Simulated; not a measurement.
# From PBEsol to G0W0: HfS3 (layers cut from the bulk crystal)

How far does one-shot GW move the PBEsol gap of HfS3 (layers cut from the bulk crystal)?

Main program and level: unnamed code; PBEsol, then G0W0 on it, plane waves, PAW.

## Step 1: Starting point

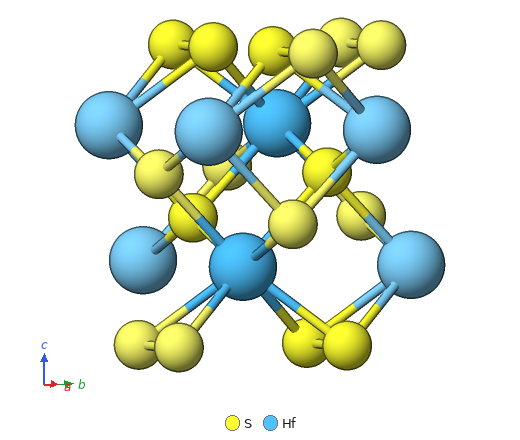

The cell as given, from the side, with the c axis up (sulfur yellow, hafnium blue). Some periodic images of atoms are drawn too.

The cell holds 8 atoms: 6 S and 2 Hf. Its edges and angles: a = 5.134 Å, b = 3.599 Å, c = 38.900 Å, α = 90.0°, β = 90.0°, γ = 90.0°. It derives from HfS3. Vacuum lies along c.

The start is a generated structure, not a measured one. At the settings of the band run the largest force is still 0.07 eV/Å. Spin-orbit coupling is left out unless a step names it. The Coulomb interaction is cut off across the vacuum.

The logs state that the PAW files were generated under PBE.

## Step 2: Relaxing the structure

The structure is relaxed first.

This step: DFT, PBEsol-D3(BJ), plane waves, PAW; PAW set soft_1.

Input file input.yaml:

```yaml
crystal:
  lattice:
    - [5.1340115123, 0.0, 0.0]
    - [0.0, 3.59888445, 0.0]
    - [0.0, 0.0, 38.9]
  atoms:
    - { symbol: S, position: [0.47284255, 0.75, 0.424772161] }
    - { symbol: S, position: [0.87569681, 0.75, 0.4248039952] }
    - { symbol: Hf, position: [0.67434611, 0.25, 0.4646330187] }
    - { symbol: S, position: [0.1742724, 0.25, 0.4878727003] }
    - { symbol: S, position: [0.67448655, 0.75, 0.5121272997] }
    - { symbol: Hf, position: [0.17441284, 0.75, 0.5353669813] }
    - { symbol: S, position: [0.97306214, 0.25, 0.5751960048] }
    - { symbol: S, position: [0.3759164, 0.25, 0.575227839] }
  periodic: [true, true, false]
kpoints:
  mp_grid: { grid: [4, 6, 1] }
hamiltonian:
  xc: pbesol
  dispersion: d3bj
  pseudopotentials: { kind: paw, paw: { folder: soft_1 }, xc_functional: pbe }
scf:
  occupations: { method: fermi_dirac, width: 0.02 }
relax:
  f_tol: 0.01
  max_steps: 100
  cell: {}
output:
  write_density: true
  write_potential: true
  elf: true
  volumetric_format: npy
```

Started as:

```console
$ dft run input.yaml --threads 4 --pin off --max-ram 17510MiB --backend cpu --events-out ev --progress --plain --runs-dir out
```

Numbers of over 12 decimals in the logs are rounded to 6 here.

The log of the run:

```text
Engine: dft, x86_64-unknown-linux-gnu
Pseudopotentials: kind: paw
Pseudopotential: S, paw, valence charge 6, recommended cutoff 420 eV (normal), soft_1/S.paw
Pseudopotential: Hf, paw, valence charge 26, recommended cutoff 420 eV (normal), soft_1/Hf.paw
Functional definition: PBEsol
  exchange = pbesol_x
  correlation = pbesol_c
Crystal: 8 atoms, lattice volume = 718.744 Å³
Basis set: ecut = 420 eV, 14007 PW (Γ), exchange–correlation on 72×50×540 points (8 copies of the dense FFT grid, shifted against one another)
Bands: 53, of which v1, the nominal top of the filled ones, is band 44 counted from 1 (43 counted from 0)
Symmetry: 4 space group operations
Space group: P21/m (ITA 11), of the structure as read, at distance tolerance 9.0e-5 Å
k-points: 12 of 24
Non-local potential: S, projectors of the file, l = 0: 2, l = 1: 2, l = 2: 1
Non-local potential: Hf, projectors of the file, l = 0: 3, l = 1: 2, l = 2: 2, l = 3: 3
PAW form: soft (Blöchl's): semilocal exchange-correlation on the pseudo side does not see the compensation charge
PAW frozen core: S, regenerated for the run's functional, and the local potential with it (the file was generated under x = pbe(κ = 0.804, μ = 0.219515), c = pbe(β = 0.066725))
PAW frozen core: Hf, regenerated for the run's functional, and the local potential with it (the file was generated under x = pbe(κ = 0.804, μ = 0.219515), c = pbe(β = 0.066725))
PAW one-centre angular grid: S, 110 points (default); XC on 64 Gauss nodes
PAW one-centre angular grid: Hf, 590 points (default); XC on 64 Gauss nodes
Initial density: superposition of atomic densities (neutral atoms: chi_scale 0, normalization atom)
Initial wavefunctions: pseudopotential atomic-orbital guess
Functional: x = pbesol(κ = 0.804, μ = 0.123457), c = pbesol(β = 0.046)
SCF iter   1: F=—  HF=-36520.123279 eV  |F-HF|=—  |Δ(HF+E_count)|=         —  Δρ=2.18e-2  dr2=4.48e0  ethr=3.10e-3  ⟨swp⟩=13.3  Hψ=4013  notcnv=0
preconditioner: auto → Resta (q_TF=auto, 1.923 Å⁻¹)  ε∞=2.1  [insulator: Δε(μ)=1.467 eV  Ē_g=11.286 eV  σ=0.020 eV  W_gap=1.00  n_scr=78 (ndim 8)  ℏωp=11.8 eV  f_vac=0.752  D(μ)=0.00/eV (n_scr^D=0)  ε∞_Penn≈2.1  vacuum switching on, ρ_ref=9.2e-3 e/Å³]
SCF iter   2: F=—  HF=-36518.850484 eV  |F-HF|=—  |Δ(HF+E_count)|=    1.27e0  Δρ=9.10e-3  dr2=4.22e-1  ethr=3.10e-3  ⟨swp⟩=4.5  Hψ=1607  notcnv=0  defer=32
SCF iter   3: F=—  HF=-36518.763573 eV  |F-HF|=—  |Δ(HF+E_count)|=   8.69e-2  Δρ=4.00e-3  dr2=9.09e-2  ethr=4.80e-4  ⟨swp⟩=3.2  Hψ=1467  notcnv=0  defer=32
SCF iter   4: F=—  HF=-36518.749809 eV  |F-HF|=—  |Δ(HF+E_count)|=   1.38e-2  Δρ=1.43e-3  dr2=1.86e-2  ethr=1.03e-4  ⟨swp⟩=3.8  Hψ=1434  notcnv=0  defer=32
SCF iter   5: F=—  HF=-36518.748136 eV  |F-HF|=—  |Δ(HF+E_count)|=   1.67e-3  Δρ=4.99e-4  dr2=7.38e-3  ethr=2.11e-5  ⟨swp⟩=4.0  Hψ=1561  notcnv=0  defer=32
SCF iter   6: F=—  HF=-36518.747165 eV  |F-HF|=—  |Δ(HF+E_count)|=   9.70e-4  Δρ=1.51e-4  dr2=1.24e-4  ethr=8.39e-6  ⟨swp⟩=2.6  Hψ=983  notcnv=0  defer=32
SCF iter   7: F=—  HF=-36518.747270 eV  |F-HF|=—  |Δ(HF+E_count)|=   1.05e-4  Δρ=5.91e-5  dr2=1.92e-5  ethr=1.41e-7  ⟨swp⟩=3.1  Hψ=1545  notcnv=0  defer=32
SCF iter   8: F=—  HF=-36518.747088 eV  |F-HF|=—  |Δ(HF+E_count)|=   1.82e-4  Δρ=2.69e-5  dr2=3.85e-6  ethr=2.19e-8  ⟨swp⟩=2.2  Hψ=1172  notcnv=0  defer=32
SCF iter   9: F=—  HF=-36518.747093 eV  |F-HF|=—  |Δ(HF+E_count)|=   4.60e-6  Δρ=6.06e-6  dr2=4.18e-7  ethr=4.37e-9  ⟨swp⟩=3.8  Hψ=1567  notcnv=0  defer=32
SCF iter  10: F=-36518.747093 eV  HF=-36518.747093 eV  |F-HF|=6.89e-9  |Δ(HF+E_count)|=   5.03e-9  Δρ=1.07e-6  dr2=9.44e-9  ethr=1.14e-10  ⟨swp⟩=15.0  Hψ=6889  notcnv=0
SCF 1 converged in 10 iterations: F = -36518.747093 eV  dr2 = 9.44e-9
  greatest PAW one-centre occupation: 0.998 electrons in one spin orbital (limit 2), on the Hf atom at site 5 (counted from 0), in its partial waves of l = 3
relax step   1: F+E_penalty+E_count = -36518.74709267 eV  Δ(F+E_penalty+E_count) = +0.000e0 eV  max|allowed force component| = 3.336e-1 eV/Å  Δτ_max = 0.0000 Å  P = -3.056 N/m  Ω = 718.744 Å³  fix = [c, alpha, beta]  reactions: c -0.000 N/m; beta -0.000 N/m/rad  (10 SCF iters, dr2 threshold 1.00e-7 eV, accepted)
[...]
relax step   2: F+E_penalty+E_count = -36518.67118441 eV  Δ(F+E_penalty+E_count) = +7.591e-2 eV  max|allowed force component| = 6.290e-1 eV/Å  Δτ_max = 0.1419 Å  P = +2.177 N/m  Ω = 687.530 Å³  energy of the carried Pulay correction = +1.648e-3 eV  fix = [c, alpha, beta]  (8 SCF iters, dr2 threshold 8.00e-7 eV, rejected (line search))
[...]
relax step   3: F+E_penalty+E_count = -36518.85274756 eV  Δ(F+E_penalty+E_count) = -1.057e-1 eV  max|allowed force component| = 9.290e-2 eV/Å  Δτ_max = 0.0329 Å  P = -0.806 N/m  Ω = 695.966 Å³  energy of the carried Pulay correction = +1.195e-3 eV  fix = [c, alpha, beta]  reactions: c -0.000 N/m; beta -0.000 N/m/rad  (11 SCF iters, accepted)
[...]
relax step   4: F+E_penalty+E_count = -36518.86242612 eV  Δ(F+E_penalty+E_count) = -9.679e-3 eV  max|allowed force component| = 2.771e-2 eV/Å  Δτ_max = 0.0141 Å  P = +0.149 N/m  Ω = 686.608 Å³  energy of the carried Pulay correction = +1.698e-3 eV  fix = [c, alpha, beta]  reactions: c +0.000 N/m; beta +0.000 N/m/rad  (6 SCF iters, dr2 threshold 8.00e-7 eV, accepted)
[...]
relax step   5: F+E_penalty+E_count = -36518.86258304 eV  Δ(F+E_penalty+E_count) = -1.569e-4 eV  max|allowed force component| = 1.463e-2 eV/Å  Δτ_max = 0.0020 Å  P = -0.026 N/m  Ω = 687.050 Å³  energy of the carried Pulay correction = +1.674e-3 eV  fix = [c, alpha, beta]  reactions: c -0.000 N/m; beta -0.000 N/m/rad  (5 SCF iters, dr2 threshold 5.37e-8 eV, accepted)
[...]
relax step   6: F+E_penalty+E_count = -36518.86260780 eV  Δ(F+E_penalty+E_count) = -2.476e-5 eV  max|allowed force component| = 5.203e-4 eV/Å  Δτ_max = 0.0010 Å  P = +0.002 N/m  Ω = 687.138 Å³  energy of the carried Pulay correction = +1.669e-3 eV  fix = [c, alpha, beta]  reactions: c +0.000 N/m; beta +0.000 N/m/rad  (5 SCF iters, dr2 threshold 1.34e-8 eV, accepted)
[...]
relax step   7: F+E_penalty+E_count = -36518.86114463 eV  Δ(F+E_penalty+E_count) = +1.463e-3 eV  max|allowed force component| = 8.208e-4 eV/Å  Δτ_max = 0.0000 Å  P = -0.003 N/m  Ω = 687.138 Å³  fix = [c, alpha, beta]  reactions: c -0.000 N/m; beta -0.000 N/m/rad  stress off target by 5.77e-3 N/m on what of the cell is left free  SCF on the basis re-selected at this cell (its energy is not comparable with the rows above)  (8 SCF iters)
basis re-selected at this cell: Δ(F+E_penalty+E_count) = +1.463e-3 eV, ΔP = -0.005 N/m vs the last step (what re-selecting the basis moved, of the pressure what is left beyond the Pulay correction that the steps carried, after the strain that the cell walked since its last selection, with what the two solves' SCF thresholds leave and, on support functions, any second-order correction that the steps lacked; it is no measure of the basis error at this ecutwfc). The dense FFT grid was sized anew with the basis: this SCF ran on 36×24×270 points, the steps before it on 36×25×270, so part of this shift can come from that change (see relax.cell in the input reference). [rest of the remark cut]
SCF converged after 8 iterations
Free energy (F): -36518.861145 eV
Harris-Foulkes:  -36518.861145 eV  (|F-HF|=7.28e-11)
Internal energy: -36518.861145 eV  (E = F + TS)
E sigma→0 (E₀):  -36518.861145 eV
Fermi energy:    -5.379626 eV
--- Per-component energies (eV) ---
  E_band       = -1687.097134
  E_kinetic    = 1451.764040
  E_local      = -314891.401732  (includes V_loc(G=0)·N_el)
  E_nonlocal   = 343.773870
  E_hartree    = 156298.516158
  E_xc         = -1058.479228
  E_vxc        = -1006.454259  (∫ρ·V_xc dr)
  E_paw        = -18706.681526  (= ΣΔE_a)
  E_vpaw       = -181.811195  (= ΣTr[D̂ρ^β])
  E_aug_tail   = 0.000183  (compensation charges beyond the density's cutoff)
  E_ewald      = 140042.739958
  E_disp       = -1.966676  (pairwise vdW)
  E_core_change = 2.873809  (= ΣΔE_core)
  E_smearing   = -0.000000  (= −TS)
  E_closure    = -0.000000  (closes the sum)
  Σ components = -36518.861145   (vs F -36518.861145, Δ=0.00e0)
--- Forces (eV/Å), atoms counted from 1 ---
  atom   1  S     -0.00082085    -0.00000000    -0.00012357
  atom   2  S      0.00079016     0.00000000    -0.00038552
  atom   3  Hf     0.00001279     0.00000000     0.00027835
  atom   4  S     -0.00000244     0.00000000    -0.00011007
  atom   5  S      0.00000244    -0.00000000     0.00011007
  atom   6  Hf    -0.00001279     0.00000000    -0.00027835
  atom   7  S     -0.00079016    -0.00000000     0.00038552
  atom   8  S      0.00082085     0.00000000     0.00012357
  max |Σ_I F_I| component: 1.08e-19 eV/Å
--- 2D stress c σ (N/m, compression-positive) ---
       -0.005769      -0.000000       0.000000
       -0.000000      -0.000841       0.000000
        0.000000       0.000000      -0.000000
  P = ½ c Tr σ = -0.0033 N/m
--- Band table (eV; the first three rows and the last of 12) ---
  k-point 0: bands = [... 40 lower, -6.2825, -6.1428, -5.9533, -5.8994, -4.9466, -4.1283, -2.0009, -1.8961 (-1.8961°), ... 5 higher]
  k-point 1: bands = [... 40 lower, -6.6839, -6.5787, -6.3591, -6.3377, -4.0188, -3.3435, -2.0302, -1.8884, ... 5 higher]
  k-point 2: bands = [... 40 lower, -7.4895, -7.4302, -6.6544, -6.6510, -2.6158, -2.5382, -1.9831, -1.7095, ... 5 higher]
  k-point 11: bands = [... 40 lower, -7.5739, -7.5739, -7.0236, -7.0236, -4.4467, -4.4467, -2.2655, -2.2655, ... 5 higher]
  ° read free of the cell's end (the report's vacuum.weakly_bound_levels)
--- Relaxed structure (6 steps of the walk, 5 accepted, 1 SCFs on fresh bases) ---
  F+E_penalty+E_count = -36518.86114463 eV   max|allowed force component| = 8.208e-4 eV/Å   (the final SCF, on the basis selected at the relaxed cell)
  cell:  # Å, volume = 687.1376 Å³
    - [4.991765, 0, 0]
    - [0, 3.538669, 0]
    - [0, 0, 38.9]
  atoms:
    - { symbol: S, position: [0.464825, 0.75, 0.425159] }
    - { symbol: S, position: [0.883980, 0.75, 0.425166] }
    - { symbol: Hf, position: [0.674379, 0.250000, 0.464726] }
    - { symbol: S, position: [0.174381, 0.250000, 0.487609] }
    - { symbol: S, position: [0.674378, 0.75, 0.512391] }
    - { symbol: Hf, position: [0.174380, 0.75, 0.535274] }
    - { symbol: S, position: [0.964779, 0.250000, 0.574834] }
    - { symbol: S, position: [0.383934, 0.250000, 0.574841] }
```

Run time: 42 s. Hardware: 4 threads of Intel Xeon 6975P-C (Granite Rapids), shared host; peak memory 1.4 GiB; 2.5 min of CPU time.

The steps of the relaxation:

```
step  energy less that of the first step (eV)  largest force component (eV/Å)  volume (Å³)
   1                                   0.0000                          0.3336       718.74
   2                                   0.0759                          0.6290       687.53
   3                                  -0.1057                          0.0929       695.97
   4                                  -0.1153                          0.0277       686.61
   5                                  -0.1155                          0.0146       687.05
   6                                  -0.1155                          0.0005       687.14
  7*                                  -0.1141                          0.0008       687.14
```

Relaxation steps marked * repeat the geometry before them on a plane-wave basis chosen anew for their cell, so energy and pressure can jump there. Relaxation step 2 was tried and not accepted.

The run keeps the 4 symmetry operations that it works with, so distortions that break them were not tested.

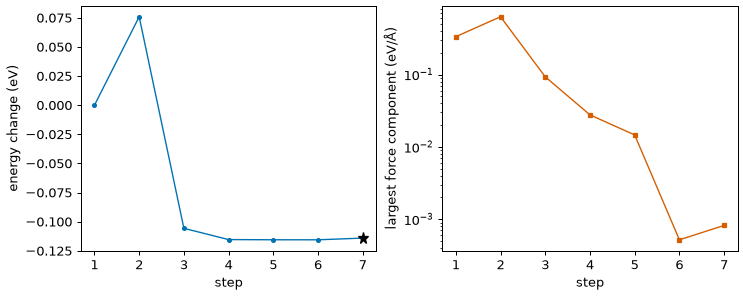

Energy and largest force along the relaxation. Stars mark steps on a basis chosen anew.

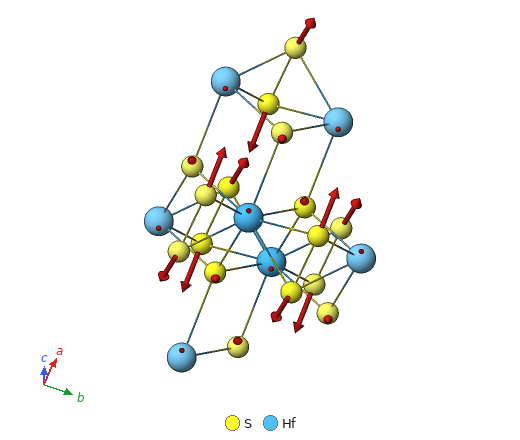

Displacements in the relaxation, exaggerated, measured against the changing cell; the longest in the cell stands for 0.04 Å. Some periodic images of atoms are drawn too.

```
cell as run  before  after  change
      a (Å)   5.134  4.992  -2.8 %
      b (Å)   3.599  3.539  -1.7 %
```

The atoms that moved most (Å, along periodic axes as changes of fractional coordinates times the final cell, across vacuum about the mean position):

```
atom      dx     dy      dz  length
  S7  -0.041  0.000  -0.014   0.044
  S2   0.041  0.000   0.014   0.044
  S8   0.040  0.000  -0.015   0.043
  S1  -0.040  0.000   0.015   0.043
  S5  -0.001  0.000   0.010   0.010
  S4   0.001  0.000  -0.010   0.010
```

## Step 3: Bands along the symmetry lines

Levels along a band path and on the mesh show where this functional puts the band edges.

This step: DFT, PBEsol, plane waves, PAW; PAW set soft_1.

The cell differs from the one that the last finished run ended in (c 38.900 → 34.800 Å).

Input file input.yaml:

```yaml
crystal:
  lattice:
    - [4.9917651798, 0.0, 0.0]
    - [0.0, 3.5386691292, 0.0]
    - [0.0, 0.0, 34.8]
  atoms:
    - { symbol: S, position: [0.4648247669, 0.75, 0.4163416915] }
    - { symbol: S, position: [0.8839803999, 0.75, 0.4163493427] }
    - { symbol: Hf, position: [0.6743789987, 0.25, 0.4605706274] }
    - { symbol: S, position: [0.1743810998, 0.25, 0.4861492344] }
    - { symbol: S, position: [0.6743778502, 0.75, 0.5138507656] }
    - { symbol: Hf, position: [0.1743799513, 0.75, 0.5394293726] }
    - { symbol: S, position: [0.9647785501, 0.25, 0.5836506573] }
    - { symbol: S, position: [0.3839341831, 0.25, 0.5836583085] }
  periodic: [true, true, false]
kpoints:
  mp_grid: { grid: [4, 6, 1] }
  band_path:
    path: [[0, 0, 0], [0.5, 0, 0], [0.5, 0.5, 0], [0, 0.5, 0], [0, 0, 0]]
    npoints: 10
hamiltonian:
  xc: pbesol
  pseudopotentials: { kind: paw, paw: { folder: soft_1 }, xc_functional: pbe }
scf:
  occupations: { method: fermi_dirac, width: 0.02 }
  n_extra_bands: 6
output:
  eigenvalues: true
  forces: true
  stress: true
  write_density: true
  write_potential: true
  elf: true
  volumetric_format: npy
```

The log of the run:

```text
[...]
Crystal: 8 atoms, lattice volume = 614.714 Å³
Basis set: ecut = 420 eV, 12035 PW (Γ), exchange–correlation on 72×48×480 points (8 copies of the dense FFT grid, shifted against one another)
Bands: 50, of which v1, the nominal top of the filled ones, is band 44 counted from 1 (43 counted from 0)
Symmetry: 4 space group operations
[...]
k-points: 12 of 24
[...]
SCF iter   1: F=—  HF=-36518.219866 eV  |F-HF|=—  |Δ(HF+E_count)|=         —  Δρ=2.31e-2  dr2=4.38e0  ethr=3.10e-3  ⟨swp⟩=13.7  Hψ=4233  notcnv=0
[...]
SCF iter  10: F=-36516.894468 eV  HF=-36516.894468 eV  |F-HF|=1.64e-9  |Δ(HF+E_count)|=   5.75e-8  Δρ=7.30e-7  dr2=5.24e-9  ethr=1.14e-10  ⟨swp⟩=27.8  Hψ=7619  notcnv=0
SCF 1 converged in 10 iterations: F = -36516.894468 eV  dr2 = 5.24e-9
[...]
NSCF: frozen V_eff on 41 k-points
WARN: The output density's exchange-correlation potential varies sharply where the density is thin. Do not read a vacuum level from v_tot or v_xc, or from such a field of the output density. On a cell that repeats whose density bears no net charge and no dipole along the vacuum's axis use v_es (v_loc + v_h of the components); under efield.dipole_correction with no amplitude use v_es + v_field, which holds any externa [...]
SCF converged after 10 iterations
Free energy (F): -36516.894468 eV
[...]
Internal energy: -36516.894468 eV  (E = F + TS)
E sigma→0 (E₀):  -36516.894468 eV
Fermi energy:    -5.379708 eV
[...]
--- Forces (eV/Å), atoms counted from 1 ---
  atom   1  S     -0.00279905    -0.00000000    -0.07164457
  atom   2  S      0.00276972     0.00000000    -0.07190340
  atom   3  Hf     0.00001254     0.00000000    -0.05414851
  atom   4  S     -0.00000309     0.00000000    -0.02018121
  atom   5  S      0.00000309    -0.00000000     0.02018121
  atom   6  Hf    -0.00001254    -0.00000000     0.05414851
  atom   7  S     -0.00276972    -0.00000000     0.07190340
  atom   8  S      0.00279905     0.00000000     0.07164457
  max |Σ_I F_I| component: 2.78e-17 eV/Å
--- 2D stress c σ (N/m, compression-positive) ---
        1.842248      -0.000000       0.000000
       -0.000000       1.840528       0.000000
        0.000000       0.000000       0.000000
  P = ½ c Tr σ = 1.8414 N/m
--- Band table (eV; the first three rows and the last of 12) ---
  k-point 0: bands = [... 40 lower, -6.2826, -6.1429, -5.9533, -5.8995, -4.9467, -4.1284, -2.0009, -1.8962 (-1.8962°), ... 2 higher]
  k-point 1: bands = [... 40 lower, -6.6839, -6.5788, -6.3591, -6.3377, -4.0189, -3.3436, -2.0303, -1.8885, ... 2 higher]
  k-point 2: bands = [... 40 lower, -7.4896, -7.4303, -6.6545, -6.6510, -2.6159, -2.5382, -1.9832, -1.7095, ... 2 higher]
  k-point 11: bands = [... 40 lower, -7.5740, -7.5740, -7.0236, -7.0236, -4.4467, -4.4467, -2.2656, -2.2656, ... 2 higher]
  ° read free of the cell's end (the report's vacuum.weakly_bound_levels)
```

Elapsed: 9.7 s, on 4 threads; peak memory 1.4 GiB.

This step gave:

| Item | Value |
| --- | --- |
| filled bands | 44 |
| gap | 0.8548 eV |
| valence top at | k = (0.200, 0.000, 0.000) |
| conduction bottom at | Γ |
| least direct gap | 0.9429 eV |
| cell height | 34.8 Å |
| thickness between outer atoms | 5.823 Å |
| ionisation potential (top face) | 5.802 eV |
| electron affinity (top face) | 4.947 eV |

Over mesh and path the gap is 0.855 eV, from k = (0.200, 0.000, 0.000) to k = Γ. The least direct gap found is 0.943 eV, at k = (0.050, 0.000, 0.000). On the 4×6×1 mesh alone the same run gives 0.880 eV, so that mesh misses an edge of PBEsol: 0.880 − 0.855 = +0.025 eV. The program's warnings for this run: xc potential rough in thin density.

Electronic bands along the path, in eV, zero at the top of the highest nominally filled band:

```
point  band 41  band 42  band 43  band 44  band 45  band 46  band 47  band 48
    Γ    -0.48    -0.34    -0.15    -0.10     0.85     1.67     3.80     3.91
    X    -0.86    -0.86    -0.28    -0.28     1.16     1.16     1.68     1.68
    S    -1.77    -1.77    -1.22    -1.22     1.35     1.35     3.54     3.54
    Y    -1.98    -1.98    -0.94    -0.94     3.57     3.57     4.19     4.19
    Γ    -0.48    -0.34    -0.15    -0.10     0.85     1.67     3.80     3.91
```

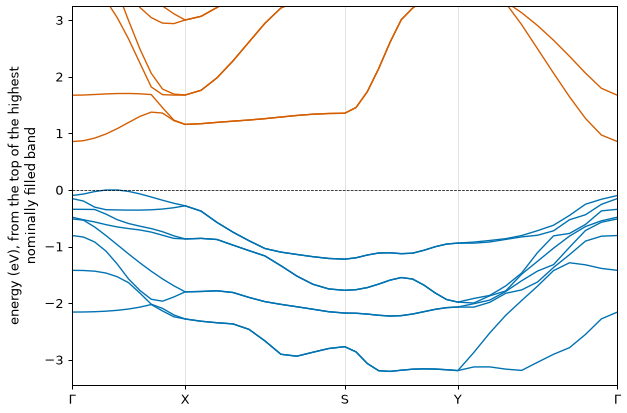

Electronic bands along the path; lines of filled and empty bands in two colours.

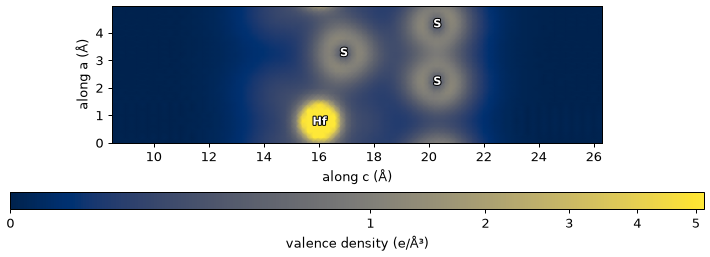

Valence density in the ca plane at fractional y = 0.250, with atoms of Hf and S within 0.2 Å of it. It is the smooth field of the valence electrons, not physical close to the nuclei. The map starts off the cell's origin, so that atoms lie inside it. The colour scale is stretched toward low values. The far vacuum is left out of the map.

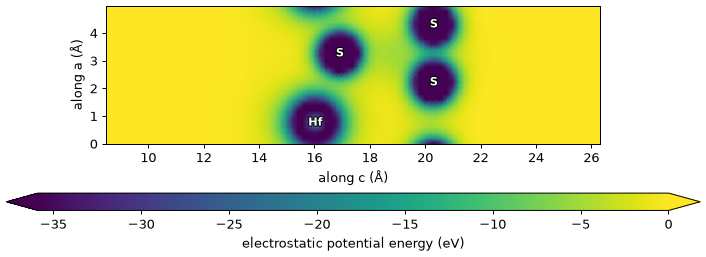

Electrostatic potential energy in the ca plane at fractional y = 0.250, with atoms of Hf and S within 0.2 Å of it. With pseudopotentials it is smooth inside the atoms' cores, unlike the true potential. The map starts off the cell's origin, so that atoms lie inside it. The far vacuum is left out of the map.

(Part 1 of 2 ends here.)

[Paths, hosts, dates, memory and timing lines, banners, echoed tables and standing remarks are left out of the program output.]

[Logs are printed without paths, hosts, clocks, repeated set-up lines and the standing remarks that a program may print on its own settings, such as how far it seeks lower states.]

[Runs of the session that timed out or met a known fault of the program may be left out.]

[Cells called generated may have been cut or substituted from an entry of the Crystallography Open Database or the Materials Project.]

[Hosts, paths, dates, database ids (printed as entryN), source tags and the programs' standing remarks are cut or masked in the printed files.]
